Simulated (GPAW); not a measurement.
# Core-hole calculation of the Li K edge in LiCuO2 (Pnnm), part 2 of 2

What does one-electron theory with a core hole give for the Li K edge of LiCuO2 (Pnnm)?

GPAW 26.7.0; X-ray absorption from dipole matrix elements to empty bands, plane-wave PAW LDA.

So far. Step 2 (The field without a hole): The mesh shows a gap of 0.40 eV, so the hole is first treated in a charged cell, without the excited electron. Step 3 (Spectrum without a core hole, Li atom 7): Main maxima below 24 eV (height): 7.6 eV (1.07), 11.7 eV (2.05) and 16.3 eV (2.21). A K edge sees empty p states on the absorber.

## (5) Spectrum with FCH, Li atom 7

The holes are 5.5 Å apart. In GPAW the data set carries the hole's charge, so charge=0 means a charged cell and charge=-1 a neutral one. The excited electron is left out and a uniform background balances the charge. After the field has converged, empty bands are computed with the density fixed and the dipole matrix elements are summed.

Contents of xas.py:

```python
import numpy as np
from ase import Atoms
from ase.parallel import parprint, paropen
from gpaw import GPAW, PW, FermiDirac, Mixer, MixerDif, setup_paths
from gpaw.test import gen
setup_paths.insert(0, '.')
gen('Li', name='fch1s', xcname='LDA', corehole=(1, 0, 1), write_xml=True)
from gpaw.mpi import world
world.barrier()

atoms = Atoms('Cu4O8Li4',
    cell=[[0, 0, 5.512362],
     [5.149394, 0, 2.756181],
     [0, 5.338078, 2.756181]],
    scaled_positions=[[0.5, 0.5, 0.5],
     [0, 0.5, 0.5],
     [0.25, 0, 0],
     [0.75, 0, 0],
     [0.919992, 0.303601, 0.356415],
     [0.419992, 0.303601, 0.356415],
     [0.526407, 0.803601, 0.143585],
     [0.026407, 0.803601, 0.143585],
     [0.580008, 0.696399, 0.643585],
     [0.080008, 0.696399, 0.643585],
     [0.473593, 0.196399, 0.856415],
     [0.973593, 0.196399, 0.856415],
     [0, 0.5, 0],
     [0.5, 0.5, 0],
     [0.75, 0, 0.5],
     [0.25, 0, 0.5]],
    magmoms=[1.0, 1.0, -1.0, -1.0, 0.0, 0.0, 0.0, 0.0, 0.0, 0.0, 0.0, 0.0, 0.0, 0.0, 0.0, 0.0],
    pbc=True)
atoms.calc = calc = GPAW(legacy_gpaw=True, mode=PW(500, force_complex_dtype=True), xc='LDA', setups={12: 'fch1s'},
    kpts={'size': (3, 3, 3), 'gamma': True}, occupations=FermiDirac(0.02),
    charge=0, mixer=MixerDif(0.05, 8, 50), maxiter=150,
    convergence={'density': 0.0001, 'eigenstates': 1e-6}, txt='scf.txt')
energy = atoms.get_potential_energy() + calc.get_reference_energy()
ef = calc.get_fermi_level()
out = dict(energy=energy, fermi=ef, forces=atoms.get_forces().tolist(), magmoms=atoms.get_magnetic_moments().tolist())
parprint(f'all-electron energy {energy:.4f} eV, Fermi level {ef:.4f} eV')
ev = np.array([[calc.get_eigenvalues(k, s) for k in range(len(calc.get_ibz_k_points()))] for s in range(calc.get_number_of_spins())])
out['homo'], out['lumo'], out['counts'] = ev[ev < ef].max(), ev[ev > ef].min(), sorted(set((ev < ef).sum((0, 2)).tolist()))
out['filled'] = (ev[:, 0] < ef).sum(1).tolist()

from ase.units import Ha
from gpaw.xas import dipole_matrix_elements
nb = int(calc.get_number_of_electrons() / 2) + 93
top, nb = nb, nb + 8 + nb // 12
nscf = calc.fixed_density(kpts={'size': (4, 4, 4), 'gamma': True}, nbands=nb,
    convergence={'bands': top, 'eigenstates': 5e-3}, maxiter=60, txt='nscf.txt')
cell = atoms.cell.array
ops = [cell.T @ U.T @ np.linalg.inv(cell.T) for U in nscf.wfs.kd.symmetry.op_scc]
filled = [48, 48]  # bands filled in the ground state, by spin
E = np.arange(-6, 34, 0.1)
fwhm = np.interp(E, [4, 25], [0.9, 3.5])
Y, X, zero, highest = 0, 0, 1e9, 1e9
for spin in range(nscf.get_number_of_spins()):
    wfs = nscf.wfs
    mine = wfs.bd.get_slice()  # this rank's bands
    A = dipole_matrix_elements(wfs.setups[12])
    eps = np.zeros((wfs.kd.nibzkpts, nb))
    d = np.zeros((3, A.shape[1], wfs.kd.nibzkpts, nb), complex)
    for kpt in wfs.kpt_u:
        if kpt.s == spin and 12 in kpt.P_ani:
            eps[kpt.k, mine] = kpt.eps_n * Ha
            d[:, :, kpt.k, mine] = (kpt.weight * wfs.nspins / 2) ** 0.5 * np.inner(A, kpt.P_ani[12])
    world.sum(eps)
    world.sum(d)
    T = np.einsum('amkn,bmkn->abkn', d, d.conj()).real
    T = sum(np.einsum('ai,ijkn,bj->abkn', R, T, R) for R in ops) / len(ops)
    empty = np.ones_like(eps, bool) & (np.arange(nb) >= filled[spin])
    zero, highest = min(zero, eps[empty].min()), min(highest, eps[:, top - 1].min())
    lines = [(eps, T, empty)] if spin == 0 else lines + [(eps, T, empty)]
for eps, T, empty in lines:
    f = np.einsum('aakn->akn', T).reshape(3, -1)
    x = eps.ravel() - zero
    w = np.interp(x, E, fwhm) / 2.35482
    g = np.exp(-0.5 * ((E[:, None] - x) / w) ** 2) / (w * (2 * np.pi) ** 0.5)
    Y = Y + (f * empty.ravel()) @ g.T
    X = X + (f * ~empty.ravel()) @ g.T
out.update(E=E.round(2).tolist(), xas=Y.tolist(), xes=X.tolist(), zero=zero, valid=highest - zero, nk=len(eps), nb=nb)
for i in range(0, len(E), 10):
    parprint(f'{E[i]:7.2f}', *(f'{v:10.3e}' for v in Y[:, i]))
import json
with paropen('out.json', 'w') as f:
    json.dump(out, f)
```

On the command line:

```sh
> OMP_NUM_THREADS=1 mpirun -n 4 gpaw python xas.py
```

Numbers of over 12 decimals in the logs are rounded to 6 here.

What it wrote:

```text
Input parameters:
  convergence: {density: 0.0001,
                eigenstates: 1e-06}
  kpts: {gamma: True,
         size: (3, 3, 3)}
  maxiter: 150
  mixer: {backend: pulay,
          beta: 0.05,
          method: difference,
          nmaxold: 8,
          weight: 50}
  mode: {ecut: 500.0,
         force_complex_dtype: True,
         name: pw}
  occupations: {fixmagmom: False,
                name: fermi-dirac,
                width: 0.02}
  setups: {12: fch1s}

Initialize ...

[... PAW data sets ...]

Reference energy: -196758.699323  # eV

Spin-polarized calculation.
Initial magnetic moment: 0.000000

[... convergence settings ...]
Symmetries present (total): 2
  [... symmetry matrices ...]

27 k-points: 3 x 3 x 3 Monkhorst-Pack grid
14 k-points in the irreducible part of the Brillouin zone
       k-points in crystal coordinates                weights
   0:     0.00000000    0.00000000    0.00000000          1/27
   1:     0.00000000    0.00000000    0.33333333          2/27
   2:     0.00000000    0.33333333   -0.33333333          2/27
   3:     0.00000000    0.33333333    0.00000000          2/27
   4:     0.00000000    0.33333333    0.33333333          2/27
   5:     0.33333333   -0.33333333   -0.33333333          2/27
   6:     0.33333333   -0.33333333    0.00000000          2/27
   7:     0.33333333   -0.33333333    0.33333333          2/27
   8:     0.33333333    0.00000000   -0.33333333          2/27
   9:     0.33333333    0.00000000    0.00000000          2/27
          ...
  13:     0.33333333    0.33333333    0.33333333          2/27

Wave functions: Plane wave expansion
  Cutoff energy: 500.000 eV
  Number of coefficients (min, max): 3819, 3856
  Pulay-stress correction: 0.000000 eV/Ang^3 (de/decut=0.000000)
  Using FFTW library
  Wavefunction extrapolation:
    Improved wavefunction reuse through dual PAW basis

Occupation numbers: Fermi-Dirac:
  width: 0.0200  # eV

Eigensolver
   Davidson(niter=2)

Densities:
  Coarse grid: 30*32*32 grid
  Fine grid: 60*64*64 grid
  Total Charge: 1.000000

Density mixing:
  Method: difference
  Backend: pulay
  Linear mixing parameter: 0.05
  old densities: 8
  Width of damping distribution: 1.1
  Damping of long wavelength oscillations: 50

[... Hamiltonian set-up ...]
Number of atoms: 16
Number of atomic orbitals: 84
Number of bands in calculation: 62
Number of valence electrons: 96
Bands to converge: occupied

... initialized

Initializing position-dependent things.

Density initialized from atomic densities
Creating initial wave functions:
  62 bands from LCAO basis set

            O

                  O
            O
         Li    Cu
                  O
            O
       CuLi  LiCu
                  O

       Cu    Li

Atomic positions and initial magnetic moments

Positions:
   0 Cu     2.574697    2.669039    5.512362    ( 0.0000,  0.0000,  1.0000)
   1 Cu     2.574697    2.669039    2.756181    ( 0.0000,  0.0000,  1.0000)
   2 Cu     0.000000    0.000000    1.378091    ( 0.0000,  0.0000, -1.0000)
   3 Cu     0.000000    0.000000    4.134272    ( 0.0000,  0.0000, -1.0000)
   4 O      1.563361    1.902571    6.890453    ( 0.0000,  0.0000,  0.0000)
   5 O      1.563361    1.902571    4.134272    ( 0.0000,  0.0000,  0.0000)
   6 O      4.138058    0.766468    5.512362    ( 0.0000,  0.0000,  0.0000)
[...]
13 Li     2.574697    0.000000    4.134272    ( 0.0000,  0.0000,  0.0000)
  14 Li     0.000000    2.669039    5.512362    ( 0.0000,  0.0000,  0.0000)
  15 Li     0.000000    2.669039    2.756181    ( 0.0000,  0.0000,  0.0000)

Unit cell:
           periodic     x           y           z      points  spacing
  1. axis:    yes    0.000000    0.000000    5.512362    30     0.1474
  2. axis:    yes    5.149394    0.000000    2.756181    32     0.1609
  3. axis:    yes    0.000000    5.338078    2.756181    32     0.1668

[...]
iter:  17  -107.377255c  -6.78c -3.94    +0.0000
iter:  18  -107.377257c  -7.07c -4.06c   +0.0000

Converged after 18 iterations.

Dipole moment: (-0.000000, 0.000000, 0.000000) |e|*Ang

Total magnetic moment: (0.000000, 0.000000, 0.000001)
Local magnetic moments:
   0 Cu ( 0.000000,  0.000000,  0.000267)
   1 Cu ( 0.000000,  0.000000,  0.000267)
   2 Cu ( 0.000000,  0.000000, -0.000452)
   3 Cu ( 0.000000,  0.000000, -0.000452)
   4 O  ( 0.000000,  0.000000,  0.011323)
   5 O  ( 0.000000,  0.000000, -0.000233)
   6 O  ( 0.000000,  0.000000,  0.008067)
   7 O  ( 0.000000,  0.000000,  0.008067)
   8 O  ( 0.000000,  0.000000, -0.000233)
   9 O  ( 0.000000,  0.000000,  0.011323)
  10 O  ( 0.000000,  0.000000,  0.008067)
  11 O  ( 0.000000,  0.000000,  0.008067)
  12 Li ( 0.000000,  0.000000, -0.048896)
  13 Li ( 0.000000,  0.000000, -0.000262)
  14 Li ( 0.000000,  0.000000,  0.000309)
  15 Li ( 0.000000,  0.000000,  0.000309)

Energy contributions relative to reference atoms: (reference = -196758.699323)

Kinetic:        -63.008645
Potential:      +24.652480
External:        +0.000000
XC:             -69.713864
Entropy (-ST):   -0.000007
Local:           +0.692775
SIC:             +0.000000
--------------------------
Free energy:   -107.377261
Extrapolated:  -107.377257

Spin contamination: 1.375937 electrons
Showing only first 2 kpts
                      Up                     Down
 Kpt  Band  Eigenvalues  Occupancy  Eigenvalues  Occupancy
  0    46      3.28775    1.00000      3.28892    1.00000
  0    47      3.80117    0.99981      3.80856    0.99973
  0    48      4.26817    0.00000      4.26433    0.00000
  0    49      4.42406    0.00000      4.42329    0.00000

  1    46      3.18930    1.00000      3.18827    1.00000
  1    47      3.54490    1.00000      3.54924    1.00000
  1    48      4.64816    0.00000      4.64847    0.00000
  1    49      4.78382    0.00000      4.78678    0.00000

Fermi level: 3.97261

Gap: 0.346 eV
Transition (v -> c):
  (s=1, k=0, n=47, [0.00, 0.00, 0.00]) -> (s=1, k=5, n=48, [0.33, -0.33, -0.33])
Direct/indirect transitions are different
Direct gap: 0.456 eV
Transition at: (s=1, k=0, n=47, [0.00, 0.00, 0.00])

Forces in eV/Ang:
  0 Cu    0.00000    0.00000    0.00000
  1 Cu    0.00000    0.00000    0.00000
  2 Cu   -0.50898   -0.33261   -0.00000
  3 Cu    0.50898    0.33261    0.00000
  4 O     1.04608   -0.95445   -0.00002
  5 O     0.50343    0.25523   -0.00001
  6 O    -0.45887   -0.46722    0.68153
[...]
13 Li    0.00000    0.00000    0.00000
 14 Li    0.00000    0.00000   -0.13748
 15 Li   -0.00000   -0.00000    0.13748
Scalar-relativistic atomic LDA calculation for Li (Lithium, Z=3)
Core hole in 1s state (1s occupation: 1.0)
300 radial gridpoints.
|------------------------------------------------|
|------------------------------------------------|
[... the atom generator's iteration count ...]

Energy contributions:
-------------------------
Kinetic:       +4.802428
XC:            -0.868730
Potential:     -8.792701
-------------------------
Total:         -4.859003

state      eigenvalue         ekin         rmax
-----------------------------------------------
1s^1.0 :    -3.111117     4.172383        0.342
2s^1.0 :    -0.451969     0.630045        2.146
2p^0.0 :    -0.373048     0.566752        1.896
-----------------------------------------------
(units: Bohr and Hartree)

Generating PAW setup
Kinetic energy of the core from tauc = 4.172937
Cutoffs:
rc(s)=2.000
rc(p)=2.000
rc(d)=2.000
rc(vbar)=1.800
rc(comp)=2.000
rc(nct)=2.000

Kinetic energy of the core states: 4.172383
Charge: 1.0
Core electrons: 1.0
Valence electrons: 1.0
Pseudo-core charge: 0.040575
Shape function alpha=2.500
Pseudo-electron charge 1.068451
state    eigenvalue         norm
--------------------------------
2s(1) :    -0.451969     1.027876
*s    :     0.548031
2p(0) :    -0.373048     0.945113
*p    :     0.626952
*d    :     0.000000
--------------------------------

Diagonalizing with gridspacing h=0.050

state   all-electron     PAW
-------------------------------
2s:      -0.451969    -0.451984
2p:      -0.373048    -0.373160
*d:                   -0.093511
*f:                   -0.020693
-------------------------------
all-electron energy -196866.0766 eV, Fermi level 3.9726 eV
  -6.00  1.641e-58  2.351e-59  4.416e-61
  -5.00  3.974e-42  6.147e-43  2.274e-44
  -4.00  1.066e-28  1.885e-29  1.381e-30
  -3.00  3.270e-18  7.145e-19  1.003e-19
  -2.00  1.206e-10  3.524e-11  9.003e-12
  -1.00  5.928e-06  2.434e-06  1.130e-06
  -0.00  5.648e-04  3.118e-04  2.913e-04
[...]
31.00  2.844e-03  3.229e-03  3.759e-03
  32.00  3.144e-03  3.231e-03  3.589e-03
  33.00  3.407e-03  3.200e-03  3.369e-03
```

The job ended after 3.4 min (4 MPI ranks of Intel Xeon Platinum 8488C (Sapphire Rapids), shared host; peak memory 0.68 GiB; 13 min of CPU time).

The Li K spectrum, Li atom 7, full core hole (charged cell) (energy from the lowest empty level; intensity scaled to a mean of 1 over the first 20 eV; polarised curves are means over the symmetry-equivalent atoms):

```csv
E (eV),isotropic,ε ∥ x,ε ∥ y,ε ∥ z
-2.0,0.00,0.00,0.00,0.00
-0.5,0.01,0.02,0.01,0.01
1.0,0.04,0.03,0.02,0.06
2.5,0.00,0.00,0.00,0.00
4.0,0.03,0.03,0.02,0.05
5.5,2.69,1.39,1.21,5.46
7.0,3.08,4.32,3.65,1.27
8.5,1.48,1.81,1.90,0.72
10.0,1.70,1.76,2.23,1.10
11.5,0.93,0.94,0.97,0.88
13.0,0.91,0.67,0.74,1.32
14.5,0.94,0.58,0.86,1.37
16.0,0.70,0.62,0.66,0.82
17.5,0.45,0.51,0.36,0.49
19.0,0.33,0.44,0.24,0.32
20.5,0.29,0.41,0.25,0.22
22.0,0.30,0.40,0.29,0.20
23.5,0.34,0.41,0.33,0.27
25.0,0.35,0.37,0.35,0.34
26.5,0.40,0.34,0.45,0.41
28.0,0.49,0.35,0.58,0.54
29.5,0.55,0.41,0.59,0.64
31.0,0.56,0.49,0.55,0.64
```

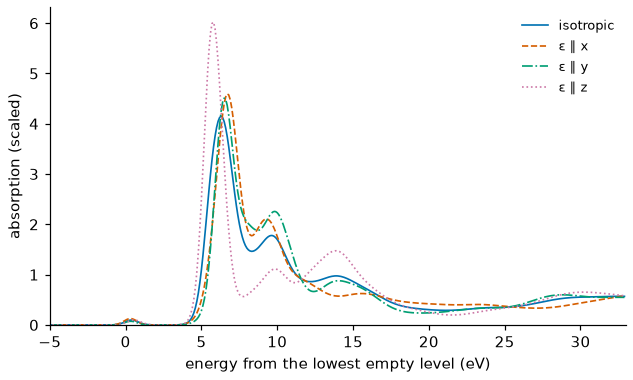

The Li K edge, Li atom 7, full core hole (charged cell): main maxima at 6.3, 9.6 and 13.9 eV.

Main maxima below 24 eV (height): 6.3 eV (4.15), 9.6 eV (1.78) and 13.9 eV (0.98). 

The hole costs E(hole) − E(ground) = 48.26 eV, and the lowest empty level of the hole cell on the spectrum's mesh lies at 4.07 eV, which puts the zero at 52.32 eV.

## (6) Spectrum with XCH, Li atom 7

The holes are 5.5 Å apart. In GPAW the data set carries the hole's charge, so charge=0 means a charged cell and charge=-1 a neutral one. The excited electron is kept in the cell, where it fills the lowest empty states and screens the hole. After the field has converged, empty bands are computed with the density fixed and the dipole matrix elements are summed.

Changed against the first core-hole run: core hole to XCH, with the smearing that suits a partly filled band.

xas.py, as its differences from that of step 5:

```diff
@@ -33,4 +33,4 @@
 atoms.calc = calc = GPAW(legacy_gpaw=True, mode=PW(500, force_complex_dtype=True), xc='LDA', setups={12: 'fch1s'},
-    kpts={'size': (3, 3, 3), 'gamma': True}, occupations=FermiDirac(0.02),
-    charge=0, mixer=MixerDif(0.05, 8, 50), maxiter=150,
+    kpts={'size': (3, 3, 3), 'gamma': True}, occupations=FermiDirac(0.04),
+    charge=-1, mixer=MixerDif(0.05, 8, 50), maxiter=150,
     convergence={'density': 0.0001, 'eigenstates': 1e-6}, txt='scf.txt')
```

What it wrote:

```text
Input parameters:
  charge: -1
  convergence: {density: 0.0001,
                eigenstates: 1e-06}
  kpts: {gamma: True,
         size: (3, 3, 3)}
  maxiter: 150
  mixer: {backend: pulay,
          beta: 0.05,
          method: difference,
          nmaxold: 8,
          weight: 50}
  mode: {ecut: 500.0,
         force_complex_dtype: True,
         name: pw}
  occupations: {fixmagmom: False,
[...]
2s:      -0.451969    -0.451984
2p:      -0.373048    -0.373160
*d:                   -0.093511
*f:                   -0.020693
-------------------------------
all-electron energy -196861.6748 eV, Fermi level 4.5835 eV
  -6.00  1.188e-58  1.998e-59  3.210e-61
  -5.00  2.797e-42  5.060e-43  1.523e-44
  -4.00  7.277e-29  1.495e-29  8.634e-31
  -3.00  2.160e-18  5.439e-19  6.134e-20
[...]
32.00  3.206e-03  3.208e-03  3.522e-03
  33.00  3.434e-03  3.131e-03  3.275e-03
[key lines of the parts left out:]
Converged after 18 iterations.
Dipole moment: (-0.000000, 0.000000, 0.000000) |e|*Ang
Free energy:   -102.998886
Fermi level: 4.58346
```

The job ended after 3.1 min (4 MPI ranks; peak memory 0.68 GiB; 12 min of CPU time).

```
E (eV)  first run  this run
  -2.0       0.00      0.00
  -1.0       0.00      0.00
   0.0       0.07      0.06
   1.0       0.04      0.06
   2.0       0.00      0.00
   3.0       0.00      0.00
   4.0       0.03      0.11
   5.0       1.10      2.04
   6.0       3.92      4.11
   7.0       3.08      2.41
   8.0       1.53      1.44
   9.0       1.62      1.73
  10.0       1.70      1.52
  11.0       1.11      0.98
  12.0       0.87      0.88
  13.0       0.91      0.96
  14.0       0.97      0.95
  15.0       0.86      0.80
  16.0       0.70      0.63
  17.0       0.53      0.46
  18.0       0.40      0.36
  19.0       0.33      0.31
  20.0       0.30      0.29
  21.0       0.29      0.29
  22.0       0.30      0.31
  23.0       0.33      0.33
  24.0       0.34      0.35
  25.0       0.35      0.35
  26.0       0.38      0.39
  27.0       0.43      0.44
  28.0       0.49      0.50
  29.0       0.53      0.54
  30.0       0.55      0.55
  31.0       0.56      0.56
  32.0       0.57      0.56
```

The scaled spectrum changes by 19 % r.m.s. A shift of -0.2 eV leaves 6 %. The highest intensity below 16 eV goes from 6.3 eV (4.15) to 6.0 eV (4.11).

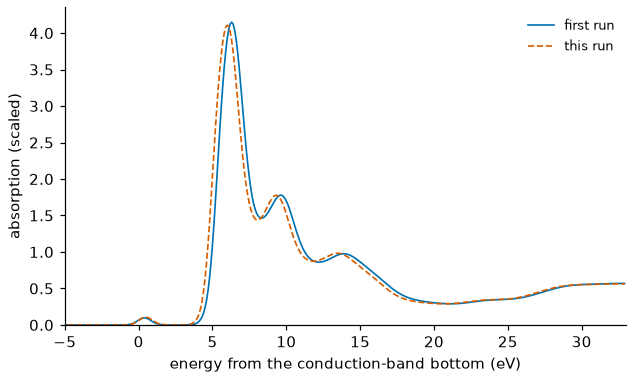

The effect of the change (core hole to XCH).

The photon energy of the zero moves by +0.34 eV.

## (7) With and without the hole

Both curves are counted from their own zero, so only the shift of weight within the empty states shows.

```
E (eV)  no hole   FCH
  -2.0     0.00  0.00
  -1.0     0.00  0.00
   0.0     0.07  0.07
   1.0     0.02  0.04
   2.0     0.00  0.00
   3.0     0.00  0.00
   4.0     0.00  0.03
   5.0     0.03  1.10
   6.0     0.25  3.92
   7.0     0.92  3.08
   8.0     1.04  1.53
   9.0     0.92  1.62
  10.0     1.17  1.70
  11.0     1.87  1.11
  12.0     2.02  0.87
  13.0     1.75  0.91
  14.0     1.50  0.97
  15.0     1.68  0.86
  16.0     2.16  0.70
  17.0     1.99  0.53
  18.0     1.31  0.40
  19.0     0.89  0.33
  20.0     0.70  0.30
  21.0     0.57  0.29
  22.0     0.48  0.30
  23.0     0.45  0.33
  24.0     0.45  0.34
  25.0     0.45  0.35
  26.0     0.44  0.38
  27.0     0.43  0.43
  28.0     0.43  0.49
  29.0     0.45  0.53
  30.0     0.47  0.55
  31.0     0.50  0.56
  32.0     0.53  0.57
```

With each curve scaled to its own mean, the area from −2 to 6 eV with the hole is 3.1 against 0.2, and the centre of weight from −1 to 20 eV moves by -3.7 eV: the hole pulls the absorber's empty states down.

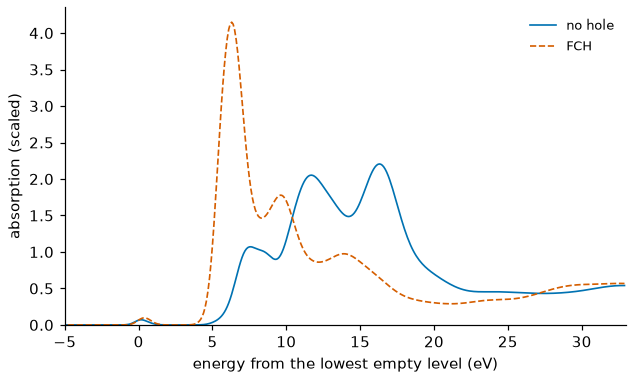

The Li K edge with and without the core hole, each from its own zero; the highest intensity below 16 eV lies at 6.3 eV with the hole.

## (8) What came out

| Quantity | Value |
| --- | --- |
| absorber and edge | Li K, atom 7 of the ground-state input (counted from 1) |
| surroundings | 2 O at 2.15 Å and 4 O at 2.22 Å (distorted octahedral, site symmetry 2/m) |
| highest intensity below 16 eV | 6.3 eV above the zero, height 4.15 |
| photon energy of the zero (spin-polarised hole, raw) | 52.3 eV (LDA puts this hole about 1 eV below PBE, itself good to a few eV) |

The Li K edge of atom 7, with 2 O at 2.15 Å and 4 O at 2.22 Å (distorted octahedral, site symmetry 2/m), has its highest intensity of the first 16 eV at 6.3 eV above the zero, near 59 eV in photon energy (LDA puts this hole about 1 eV below PBE, itself good to a few eV), 4.1 times the mean level of the first 20 eV (Gaussian full width 0.9 eV up to 4 eV, rising linearly to 3.5 eV at 25 eV). With each curve scaled to its own mean, the area from −2 to 6 eV with the hole is 3.1 against 0.2, and the centre of weight from −1 to 20 eV moves by -3.7 eV: the hole pulls the absorber's empty states down. Changing the core hole to XCH alters the shape by 19 % r.m.s., a modest effect on the whole. At the Li K edge of atom 7 polarisation matters most near 5.6 eV, where the curves differ by 4.3 on this scale. The hole lies in one spin channel, while the script sums the empty states of both and takes the lower zero; where the two channels are split, this blurs and shifts the curve. The starting moments shrank to 0.00 μB or less, so this is hardly a magnetic state. The holes are only 5.5 Å apart, so the shape is probably not converged with cell size; no larger cell was run here. The mesh is coarse (0.36 Å⁻¹ between points), so small maxima may be mesh ripples. Lifetime broadening is put in by hand, and intensities beyond about 20 eV depend on it and on the partial waves; weight that the partial waves miss at high energy is lost. The structure is a computed Materials Project entry and may be a hypothetical form.

[Banner, clock and machine lines of the logs are left out without a mark of their own.]

[Logs are printed without paths, hosts, clocks, repeated set-up lines and the standing remarks that a program may print on its own settings, such as how far it seeks lower states.]

[Hosts, paths, dates, database ids (printed as entryN), source tags and the programs' standing remarks are cut or masked in the printed files.]

[Lists of maxima count a maximum above −3 eV only where it reaches 4 % of the highest in the window and stands out from its surroundings by 2 % of it (1.5 % where it reaches 55 %); shoulders and weaker maxima are passed over, and of the rest the first, up to two pre-edge ones and the few strongest are named.]
